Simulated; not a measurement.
# CH6NO2Sc: single points with varied inputs

Aim: run CH6NO2Sc under a spread of inputs, and see what each costs and gives.

The runs use an electronic-structure code, Gaussian basis; the settings change from run to run.

### 1 The geometry

The structure was relaxed beforehand with PBE0-D4 in a triple-zeta def2 set.

SMILES `C[O][Sc]([NH2])[OH]`, 11 atoms, charge 0, spin multiplicity 1.

Atoms are counted from 1 here; the program's logs count them from 0.

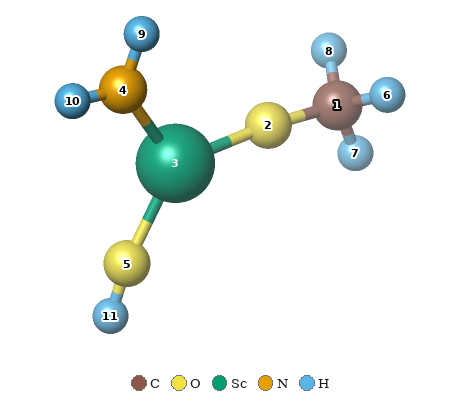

The structure; carbon brown, oxygen yellow, scandium teal, nitrogen amber, hydrogen blue; atoms are numbered from 1 in the order of the file.

### 2 PBE0/def2-mTZVPP

Options: charge +1, multiplicity 2, a point charge of 2.00 e beside it, D3(BJ) with three-body dispersion, high accuracy.

Input file in.yaml:

```yaml
crystal:
  periodic: [false, false, false]
  atoms:
    - {symbol: C, position_ang: [-1.463839, -1.490590, 1.052281]}
    - {symbol: O, position_ang: [-0.589669, -0.632736, 0.408027]}
    - {symbol: Sc, position_ang: [0.636293, 0.365006, -0.590748]}
    - {symbol: N, position_ang: [0.905755, 2.253276, -0.024597]}
    - {symbol: O, position_ang: [1.630055, -0.237511, -2.065039]}
    - {symbol: H, position_ang: [-2.495315, -1.121683, 0.990236]}
    - {symbol: H, position_ang: [-1.440855, -2.495245, 0.610782]}
    - {symbol: H, position_ang: [-1.209976, -1.586357, 2.115628]}
    - {symbol: H, position_ang: [0.447431, 2.722718, 0.745712]}
    - {symbol: H, position_ang: [1.530617, 2.921316, -0.457656]}
    - {symbol: H, position_ang: [2.049512, -0.698203, -2.784625]}
basis:
  gaussian: {orbitals: def2-mTZVPP, point_charges: [{charge: 2.00, position_ang: [6.513, -0.712, 0.713]}]}
total_charge: 1
magnetization: {spin_polarized: true, initial_magnetization: 1}
hamiltonian: {xc: {name: PBE0}, dispersion: d3bjatm}
accuracy: high
output: {forces: true}
```

Run with:

```sh
$ dft run in.yaml --threads 2 --pin off --events-out ev --progress --plain --max-ram 22528MiB --backend cpu
```

Output:

```text
Functional definition: PBE0
  name "PBE0"
  cite "Adamo & Barone, J. Chem. Phys. 110, 6158 (1999) doi:10.1063/1.478522"
  cite "Perdew, Burke & Ernzerhof, Phys. Rev. Lett. 77, 3865 (1996) doi:10.1103/PhysRevLett.77.3865"
  parent pbe
  parameter a = 0.25
  parameter kappa = 0.804
  parameter beta = 0.06672455060314922
  exchange = (1 - a)*pbe_x(kappa = kappa, mu = beta*pi^2/3) + a*exact_x
  correlation = pbe_c(beta = beta)
3309 factors; integrals over basis functions are off by at most 2.0e-8 eV
mean field evaluation 1: about -27374.5525 eV, gradient 8.4e1 eV
mean field evaluation 2: about -27007.1081 eV, gradient 3.1e2 eV
mean field evaluation 4: about -27391.3616 eV, gradient 4.0e1 eV
mean field evaluation 8: about -27399.7300 eV, gradient 2.9e0 eV
mean field evaluation 16: about -27399.7940 eV, gradient 3.5e-2 eV
mean field evaluation 32: about -27399.7949 eV, gradient 2.7e-3 eV
mean field evaluation 64: about -27399.6631 eV, gradient 1.2e0 eV
mean field -27399.79494223 eV, -1006.9238918789 hartree, gradient 6.0e-8 eV, S^2 0.772094; 5 other end points of the search recorded, 0 dependent functions left out
the calculation of the forces begins
reference -27399.79494559 eV, -1006.9238920023 hartree; 28, 27 occupied and 126, 127 virtual orbitals, 3309 factors
Total energy: -27399.94864403 eV, -1006.9295403159 hartree
Atom 0 at    -1.463839    -1.490590     1.052281 Å, force     0.266231    -0.756584     0.134196 eV/Å
Atom 1 at    -0.589669    -0.632736     0.408027 Å, force     0.264155     0.085739     0.085109 eV/Å
Atom 2 at     0.636293     0.365006    -0.590748 Å, force    -1.162796    -2.613671    -1.719592 eV/Å
Atom 3 at     0.905755     2.253276    -0.024597 Å, force     0.698432     1.622012     0.659760 eV/Å
Atom 4 at     1.630055    -0.237511    -2.065039 Å, force     0.071083     0.527406     1.288447 eV/Å
Atom 5 at    -2.495315    -1.121683     0.990236 Å, force    -0.146582     0.199583    -0.032162 eV/Å
Atom 6 at    -1.440855    -2.495245     0.610782 Å, force    -0.071016     0.167964    -0.184554 eV/Å
Atom 7 at    -1.209976    -1.586357     2.115628 Å, force    -0.073122     0.283434     0.039834 eV/Å
Atom 8 at     0.447431     2.722718     0.745712 Å, force    -0.369051     0.379447     0.265014 eV/Å
Atom 9 at     1.530617     2.921316    -0.457656 Å, force     0.131126     0.438378    -0.218168 eV/Å
Atom 10 at     2.049512    -0.698203    -2.784625 Å, force    -0.141910    -0.182929    -0.367133 eV/Å
Dipole moment:    -0.322208     0.656419     0.319537 e Å
```

Wall time 40 s (2 threads of AMD EPYC 7R13, shared host); peak memory 1.1 GiB.

Largest force 3.338 eV/Å, ⟨S²⟩ 0.772.

### 3 HSE06/6-31G*

Set apart from the defaults: charge -1, multiplicity 2, D4 dispersion.

Edit in.yaml of step 2 so:

```diff
@@ -15,7 +15,5 @@
 basis:
-  gaussian: {orbitals: def2-mTZVPP, point_charges: [{charge: 2.00, position_ang: [6.513, -0.712, 0.713]}]}
-total_charge: 1
+  gaussian: {orbitals: "6-31G*"}
+total_charge: -1
 magnetization: {spin_polarized: true, initial_magnetization: 1}
-hamiltonian: {xc: {name: PBE0}, dispersion: d3bjatm}
-accuracy: high
-output: {forces: true}
+hamiltonian: {xc: {name: HSE06}, dispersion: d4}
```

The command is unchanged.

Output:

```text
Functional definition: HSE06
  name "HSE06"
  cite "Heyd, Scuseria & Ernzerhof, J. Chem. Phys. 118, 8207 (2003) doi:10.1063/1.1564060"
  cite "Krukau, Vydrov, Izmaylov & Scuseria, J. Chem. Phys. 125, 224106 (2006) doi:10.1063/1.2404663"
  cite "Heyd & Scuseria, J. Chem. Phys. 120, 7274 (2004) doi:10.1063/1.1668634"
  cite "Ernzerhof & Perdew, J. Chem. Phys. 109, 3313 (1998) doi:10.1063/1.476928"
  cite "Perdew, Burke & Ernzerhof, Phys. Rev. Lett. 77, 3865 (1996) doi:10.1103/PhysRevLett.77.3865"
  parent pbe
  parameter a = 0.25
  parameter omega = 0.11/bohr
  # The whole range is PBE's own exchange, as in plane waves. The composition of these papers is wPBEh.
  exchange = pbe_x - a*pbe_x_sr(omega) + a*exact_x_sr(omega)
  correlation = pbe_c
1086 factors; integrals over basis functions are off by at most 6.7e-4 eV
127 factors; integrals over basis functions are off by at most 2.6e-6 eV
mean field evaluation 1: about -27399.7639 eV, gradient 4.4e1 eV
mean field evaluation 2: about -27367.1033 eV, gradient 9.5e1 eV
mean field evaluation 4: about -27407.1137 eV, gradient 7.1e0 eV
mean field evaluation 8: about -27407.4458 eV, gradient 5.6e-1 eV
mean field evaluation 16: about -27407.4476 eV, gradient 1.1e-3 eV
mean field evaluation 32: about -27407.5505 eV, gradient 2.0e-1 eV
mean field -27407.44761385 eV, -1007.2051223738 hartree, gradient 6.8e-5 eV, S^2 0.751673; 3 other end points of the search recorded, 0 dependent functions left out
reference -27407.44769206 eV, -1007.2051252478 hartree; 29, 28 occupied and 79, 80 virtual orbitals, 1086 factors
Total energy: -27407.60522763 eV, -1007.2109145733 hartree
```

It took 9 s on 2 threads of AMD EPYC 7R13, shared host; peak memory 0.52 GiB.

⟨S²⟩ 0.752.

### 4 CCSD(T)/x2c-TZVPPall

Options: atoms shaken by 0.15 Å, high accuracy.

Input file in.yaml:

```yaml
crystal:
  periodic: [false, false, false]
  atoms:
    - {symbol: C, position_ang: [-1.440373, -1.648560, 0.746344]}
    - {symbol: O, position_ang: [-0.459408, -0.504562, 0.275925]}
    - {symbol: Sc, position_ang: [0.753453, 0.362458, -0.628122]}
    - {symbol: N, position_ang: [0.961564, 2.114767, 0.211240]}
    - {symbol: O, position_ang: [1.834634, -0.129447, -2.045335]}
    - {symbol: H, position_ang: [-2.644517, -0.906233, 1.021063]}
    - {symbol: H, position_ang: [-1.309490, -2.714693, 0.434453]}
    - {symbol: H, position_ang: [-0.990136, -1.473041, 2.081226]}
    - {symbol: H, position_ang: [0.459753, 2.691816, 0.907836]}
    - {symbol: H, position_ang: [1.644931, 2.844582, -0.463098]}
    - {symbol: H, position_ang: [2.287511, -0.602196, -2.725162]}
basis:
  gaussian: {orbitals: x2c-TZVPPall}
hamiltonian: {xc: {name: HF}}
correlation: {method: ccsd_t}
accuracy: high
```

Run with:

```sh
$ dft run in.yaml --threads 2 --pin off --events-out ev --progress --plain --max-ram 22528MiB --backend cuda --devices 0, --max-vram 18GiB
```

Output:

```text
Functional definition: HF
  name "HF"
  cite "Fock, Z. Phys. 61, 126 (1930) doi:10.1007/BF01340294"
  parent pbe
  exchange = exact_x
  correlation = 0
4809 factors; integrals over basis functions are off by at most 4.1e-8 eV
mean field evaluation 1: about -27449.0837 eV, gradient 7.1e1 eV
mean field evaluation 2: about -27449.2071 eV, gradient 7.1e1 eV
mean field evaluation 4: about -27458.5909 eV, gradient 4.4e0 eV
mean field evaluation 8: about -27458.6872 eV, gradient 6.4e-1 eV
mean field evaluation 16: about -27458.6887 eV, gradient 2.8e-8 eV
mean field -27458.68867497 eV, -1009.0881966373 hartree, gradient 3.0e-8 eV, S^2 0.000000; 0 other end points of the search recorded, 0 dependent functions left out
9 core orbitals not correlated: weight in the atoms' cores, before any rotation towards them, 1.000 or more for the frozen orbitals, at most 0.000 for the correlated occupied ones
reference -27458.68867497 eV, -1009.0881966373 hartree; 19, 19 occupied and 244, 244 virtual orbitals, 4809 factors
second order -32.86891348 eV of doubles, -0.00000000 eV of singles
cycle   1  -32.56162698 eV  change    3.1e-1 eV  update   1.6e-1
cycle   2  -33.41688131 eV  change   -8.6e-1 eV  update   5.7e-2
cycle   3  -33.69870894 eV  change   -2.8e-1 eV  update   3.0e-2
cycle   4  -33.69081969 eV  change    7.9e-3 eV  update   8.4e-3
cycle   5  -33.68287018 eV  change    7.9e-3 eV  update   3.6e-3
cycle   6  -33.68596777 eV  change   -3.1e-3 eV  update   1.3e-3
cycle   7  -33.68541524 eV  change    5.5e-4 eV  update   5.0e-4
cycle   8  -33.68506746 eV  change    3.5e-4 eV  update   1.8e-4
cycle   9  -33.68516735 eV  change   -1.0e-4 eV  update   8.1e-5
cycle  10  -33.68520197 eV  change   -3.5e-5 eV  update   3.2e-5
cycle  11  -33.68515776 eV  change    4.4e-5 eV  update   1.5e-5
cycle  12  -33.68517480 eV  change   -1.7e-5 eV  update   7.2e-6
cycle  13  -33.68517436 eV  change    4.4e-7 eV  update   3.3e-6
cycle  14  -33.68517592 eV  change   -1.6e-6 eV  update   1.6e-6
cycle  15  -33.68517829 eV  change   -2.4e-6 eV  update   6.3e-7
cycle  16  -33.68517832 eV  change   -3.3e-8 eV  update   3.1e-7
cycle  17  -33.68517809 eV  change    2.3e-7 eV  update   1.5e-7
cycle  18  -33.68518932 eV  change   -1.1e-5 eV  update   4.6e-7
cycle  19  -33.68519123 eV  change   -1.9e-6 eV  update   1.7e-7
cycle  20  -33.68519182 eV  change   -5.9e-7 eV  update   7.1e-8
cycle  21  -33.68519191 eV  change   -8.7e-8 eV  update   2.6e-8
cycle  22  -33.68519189 eV  change    1.8e-8 eV  update   8.0e-9
cycle  23  -33.68519188 eV  change    9.1e-9 eV  update   3.6e-9
cycle  24  -33.68519188 eV  change  -4.4e-10 eV  update   1.7e-9
perturbative correction -1.41002367 eV, -0.0518174141 hartree
Total energy: -27493.78389052 eV, -1010.3779220205 hartree
Relativity: scalar
```

Wall time 21 s (1 × H100 (card shared with other runs) with 2 threads of AMD EPYC 7R13, shared host); peak host memory 2 GiB.

T1 0.016.

### 5 r2SCAN50/pcseg-2

This run has charge +1, multiplicity 2, a point charge of 1.00 e beside it, D4 dispersion.

Input file in.yaml:

```yaml
crystal:
  periodic: [false, false, false]
  atoms:
    - {symbol: C, position_ang: [-1.463839, -1.490590, 1.052281]}
    - {symbol: O, position_ang: [-0.589669, -0.632736, 0.408027]}
    - {symbol: Sc, position_ang: [0.636293, 0.365006, -0.590748]}
    - {symbol: N, position_ang: [0.905755, 2.253276, -0.024597]}
    - {symbol: O, position_ang: [1.630055, -0.237511, -2.065039]}
    - {symbol: H, position_ang: [-2.495315, -1.121683, 0.990236]}
    - {symbol: H, position_ang: [-1.440855, -2.495245, 0.610782]}
    - {symbol: H, position_ang: [-1.209976, -1.586357, 2.115628]}
    - {symbol: H, position_ang: [0.447431, 2.722718, 0.745712]}
    - {symbol: H, position_ang: [1.530617, 2.921316, -0.457656]}
    - {symbol: H, position_ang: [2.049512, -0.698203, -2.784625]}
basis:
  gaussian: {orbitals: pcseg-2, point_charges: [{charge: 1.00, position_ang: [4.954, -0.979, 0.228]}]}
total_charge: 1
magnetization: {spin_polarized: true, initial_magnetization: 1}
hamiltonian: {xc: {name: r2SCAN50}, dispersion: d4}
output: {forces: true}
```

Run with:

```sh
$ dft run in.yaml --threads 2 --pin off --events-out ev --progress --plain --max-ram 22528MiB --backend cpu
```

Output:

```text
Functional definition: r2SCAN50
  name "r2SCAN50"
  cite "Bursch, Neugebauer, Ehlert & Grimme, J. Chem. Phys. 156, 134105 (2022) doi:10.1063/5.0086040"
  cite "Furness, Kaplan, Ning, Perdew & Sun, J. Phys. Chem. Lett. 11, 8208 (2020) doi:10.1021/acs.jpclett.0c02405"
  cite "Furness, Kaplan, Ning, Perdew & Sun, J. Phys. Chem. Lett. 11, 9248 (2020) doi:10.1021/acs.jpclett.0c03077"
  parent r2scan
  parameter a = 0.5
  parameter k0 = 0.174
  parameter k1 = 0.065
  parameter a1 = 4.9479
  exchange = (1 - a)*r2scan_x(k0 = k0, k1 = k1, a1 = a1) + a*exact_x
  correlation = r2scan_c
1587 factors; their error is unknown
mean field evaluation 1: about -27387.9061 eV, gradient 7.3e1 eV
mean field evaluation 2: about -27293.6240 eV, gradient 1.7e2 eV
mean field evaluation 4: about -27406.8214 eV, gradient 1.0e1 eV
mean field evaluation 8: about -27407.1569 eV, gradient 2.3e-1 eV
mean field evaluation 16: about -27407.4094 eV, gradient 2.0e-3 eV
mean field -27407.40936764 eV, -1007.2037168514 hartree, gradient 8.8e-5 eV, S^2 0.755470; 0 other end points of the search recorded, 0 dependent functions left out
the calculation of the forces begins
reference -27407.40937756 eV, -1007.2037172159 hartree; 28, 27 occupied and 232, 233 virtual orbitals, 1587 factors
Total energy: -27407.46147308 eV, -1007.2056316909 hartree
Atom 0 at    -1.463839    -1.490590     1.052281 Å, force    -0.747711    -0.739877     0.495074 eV/Å
Atom 1 at    -0.589669    -0.632736     0.408027 Å, force     1.777114     1.460355    -1.011197 eV/Å
Atom 2 at     0.636293     0.365006    -0.590748 Å, force    -2.362486    -5.501435    -1.452697 eV/Å
Atom 3 at     0.905755     2.253276    -0.024597 Å, force     0.675902     3.472384     1.122051 eV/Å
Atom 4 at     1.630055    -0.237511    -2.065039 Å, force     0.287807     0.300009     1.091895 eV/Å
Atom 5 at    -2.495315    -1.121683     0.990236 Å, force     0.530471    -0.071735    -0.043092 eV/Å
Atom 6 at    -1.440855    -2.495245     0.610782 Å, force     0.069695     0.530335     0.109099 eV/Å
Atom 7 at    -1.209976    -1.586357     2.115628 Å, force    -0.030760     0.135536    -0.498787 eV/Å
Atom 8 at     0.447431     2.722718     0.745712 Å, force    -0.135607     0.178399     0.097247 eV/Å
Atom 9 at     1.530617     2.921316    -0.457656 Å, force    -0.024487     0.243411    -0.057580 eV/Å
Atom 10 at     2.049512    -0.698203    -2.784625 Å, force    -0.445323     0.236421     0.178137 eV/Å
Dipole moment:     0.156754     1.383737     0.195848 e Å
```

Wall time 21 s (2 threads of AMD EPYC 7R13, shared host); peak memory 1 GiB.

Largest force 6.161 eV/Å, ⟨S²⟩ 0.755.

### 6 SVWN5/pcseg-2

Options: charge +1, multiplicity 2, coordinates scaled by 1.25, finite nuclei, relativity set to none, the search for lower states set to light.

Input file in.yaml:

```yaml
crystal:
  periodic: [false, false, false]
  atoms:
    - {symbol: C, position_ang: [-1.829799, -1.863238, 1.315352]}
    - {symbol: O, position_ang: [-0.737086, -0.790920, 0.510034]}
    - {symbol: Sc, position_ang: [0.795366, 0.456258, -0.738435]}
    - {symbol: N, position_ang: [1.132193, 2.816595, -0.030746]}
    - {symbol: O, position_ang: [2.037569, -0.296889, -2.581298]}
    - {symbol: H, position_ang: [-3.119144, -1.402104, 1.237795]}
    - {symbol: H, position_ang: [-1.801068, -3.119057, 0.763477]}
    - {symbol: H, position_ang: [-1.512470, -1.982947, 2.644535]}
    - {symbol: H, position_ang: [0.559289, 3.403398, 0.932140]}
    - {symbol: H, position_ang: [1.913271, 3.651645, -0.572070]}
    - {symbol: H, position_ang: [2.561891, -0.872754, -3.480782]}
basis:
  gaussian: {orbitals: pcseg-2, nuclear_model: gaussian}
total_charge: 1
magnetization: {spin_polarized: true, initial_magnetization: 1}
hamiltonian: {xc: {name: SVWN5}, pseudopotentials: {relativity: none}}
scf: {lower_state_search: light}
output: {forces: true}
```

Launched as before.

Output:

```text
Functional definition: SVWN5
  name "SVWN5"
  cite "Dirac, Proc. Camb. Phil. Soc. 26, 376 (1930) doi:10.1017/S0305004100016108"
  cite "Slater, Phys. Rev. 81, 385 (1951) doi:10.1103/PhysRev.81.385"
  cite "Vosko, Wilk & Nusair, Can. J. Phys. 58, 1200 (1980) doi:10.1139/p80-159"
  exchange = slater_x
  correlation = vwn5_c
1357 factors; their error is unknown
mean field evaluation 1: about -27260.2736 eV, gradient 1.0e2 eV
mean field evaluation 2: about -26335.8381 eV, gradient 3.8e2 eV
mean field evaluation 4: about -26925.7305 eV, gradient 3.1e2 eV
mean field evaluation 8: about -27303.8055 eV, gradient 1.6e0 eV
mean field evaluation 16: about -27303.9922 eV, gradient 1.7e-4 eV
mean field evaluation 32: about -27299.3047 eV, gradient 2.5e1 eV
mean field evaluation 64: about -27303.7548 eV, gradient 2.8e0 eV
mean field evaluation 96: about -27303.2280 eV, gradient 4.9e0 eV
mean field evaluation 128: about -27303.8711 eV, gradient 6.1e-1 eV
mean field -27303.99215240 eV, -1003.4032042899 hartree, gradient 2.1e-6 eV, S^2 0.788775; 10 other end points of the search recorded, 0 dependent functions left out
the calculation of the forces begins
reference -27303.99221244 eV, -1003.4032064965 hartree; 28, 27 occupied and 232, 233 virtual orbitals, 1357 factors
Total energy: -27303.99221244 eV, -1003.4032064965 hartree
Atom 0 at    -1.829799    -1.863238     1.315352 Å, force    -0.318982    -0.610946     0.131585 eV/Å
Atom 1 at    -0.737086    -0.790920     0.510034 Å, force    -0.610807    -0.846618     0.329670 eV/Å
Atom 2 at     0.795366     0.456258    -0.738435 Å, force    -0.086030    -1.687338    -0.692279 eV/Å
Atom 3 at     1.132193     2.816595    -0.030746 Å, force     0.430098     2.815300     0.816412 eV/Å
Atom 4 at     2.037569    -0.296889    -2.581298 Å, force     0.089238    -0.901526    -0.531819 eV/Å
Atom 5 at    -3.119144    -1.402104     1.237795 Å, force     4.152698    -1.038582     0.047080 eV/Å
Atom 6 at    -1.801068    -3.119057     0.763477 Å, force     0.198537     4.108128     1.463539 eV/Å
Atom 7 at    -1.512470    -1.982947     2.644535 Å, force    -0.669385     0.707059    -4.176703 eV/Å
Atom 8 at     0.559289     3.403398     0.932140 Å, force     2.222863    -2.039511    -3.624328 eV/Å
Atom 9 at     1.913271     3.651645    -0.572070 Å, force    -2.954807    -2.992096     2.126274 eV/Å
Atom 10 at     2.561891    -0.872754    -3.480782 Å, force    -2.453423     2.486130     4.110569 eV/Å
Dipole moment:     0.011122     0.534806     0.237297 e Å
```

Wall time 41 s (2 threads of AMD EPYC 7R13, shared host); peak memory 0.84 GiB.

Largest force 5.394 eV/Å, ⟨S²⟩ 0.789.

### 7 BLYP/cc-pVTZ

This run has charge -1, multiplicity 2, atoms shaken by 0.15 Å.

Input file in.yaml:

```yaml
crystal:
  periodic: [false, false, false]
  atoms:
    - {symbol: C, position_ang: [-1.534835, -1.319757, 1.181760]}
    - {symbol: O, position_ang: [-0.543018, -0.602520, 0.402716]}
    - {symbol: Sc, position_ang: [0.691717, 0.496328, -0.538375]}
    - {symbol: N, position_ang: [0.976562, 2.442853, 0.074952]}
    - {symbol: O, position_ang: [1.403220, -0.144713, -1.926259]}
    - {symbol: H, position_ang: [-2.404629, -0.935717, 1.115247]}
    - {symbol: H, position_ang: [-1.436876, -2.554774, 0.625632]}
    - {symbol: H, position_ang: [-1.242411, -1.447017, 2.032558]}
    - {symbol: H, position_ang: [0.415267, 2.911066, 0.798304]}
    - {symbol: H, position_ang: [1.371563, 2.867659, -0.571873]}
    - {symbol: H, position_ang: [2.235715, -0.625943, -2.802756]}
basis:
  gaussian: {orbitals: cc-pVTZ}
total_charge: -1
magnetization: {spin_polarized: true, initial_magnetization: 1}
hamiltonian: {xc: {name: BLYP}}
```

Run with:

```sh
$ dft run in.yaml --threads 2 --pin off --events-out ev --progress --plain --max-ram 22528MiB --backend cuda --devices 0, --max-vram 18GiB
```

Output:

```text
Functional definition: BLYP
  name "BLYP"
  cite "Becke, Phys. Rev. A 38, 3098 (1988) doi:10.1103/PhysRevA.38.3098"
  cite "Lee, Yang & Parr, Phys. Rev. B 37, 785 (1988) doi:10.1103/PhysRevB.37.785"
  parameter beta = 0.0042
  parameter a = 0.04918
  parameter b = 0.132
  parameter c = 0.2533
  parameter d = 0.349
  exchange = b88_x(beta = beta)
  correlation = lyp_c(a = a, b = b, c = c, d = d)
1480 factors; their error is unknown
mean field evaluation 1: about -27402.2514 eV, gradient 6.7e1 eV
mean field evaluation 2: about -27172.3843 eV, gradient 1.8e2 eV
mean field evaluation 4: about -27414.9958 eV, gradient 3.5e1 eV
mean field evaluation 8: about -27419.8664 eV, gradient 7.4e0 eV
mean field evaluation 16: about -27420.3373 eV, gradient 7.8e-2 eV
mean field evaluation 32: about -27418.8744 eV, gradient 5.8e0 eV
mean field -27420.33730806 eV, -1007.6788098990 hartree, gradient 2.8e-5 eV, S^2 0.750994; 6 other end points of the search recorded, 0 dependent functions left out
reference -27420.33772026 eV, -1007.6788250471 hartree; 29, 28 occupied and 243, 244 virtual orbitals, 1480 factors
Total energy: -27420.33772026 eV, -1007.6788250471 hartree
```

Run time: 13 s. Hardware: 1 × H100 (card shared with other runs) with 2 threads of AMD EPYC 7R13, shared host; peak host memory 0.93 GiB.

⟨S²⟩ 0.751.

(Continued in part 2 of 2.)
